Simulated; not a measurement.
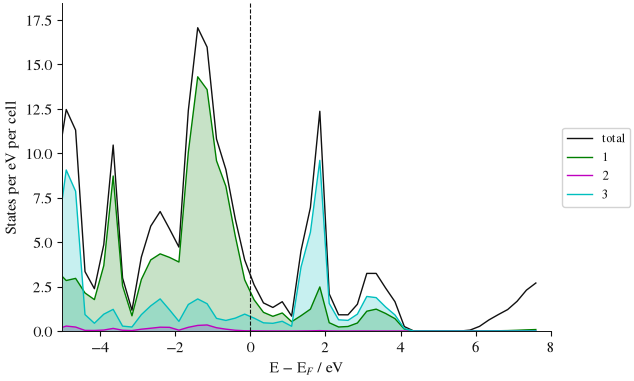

Density of states. Energies are counted from the Fermi level. The partial curves are projected on Löwdin-orthogonalised atomic shells.

System: BaFeO3, space group Pm-3m (No. 221), 10 atoms in the cell, a database entry, rescaled.

Level of theory: DFT with r2SCAN, PAW plane waves, spin-polarised, 4×6×4 k mesh, 500 eV cutoff.

> The numbered curves are projections. Which is which? The candidates: Ba 5p, Fe 3d, O 2p.

1 is O 2p; 2 is Ba 5p; 3 is Fe 3d.

> What is the density of states at the Fermi level?

It is a metal. The density of states at the Fermi level isn't well fixed here: it changes fast, and within 0.3 eV it runs from 1.8 to 5.4 per eV and cell.

This magnetic state lies 26 meV an atom above the lowest one found. The cell is at −6 GPa in this functional.

Time and hardware: the run behind this (10 atoms in its input) took 1.8 min (wall time) on 2 threads (processor not recorded). The program was a development build.
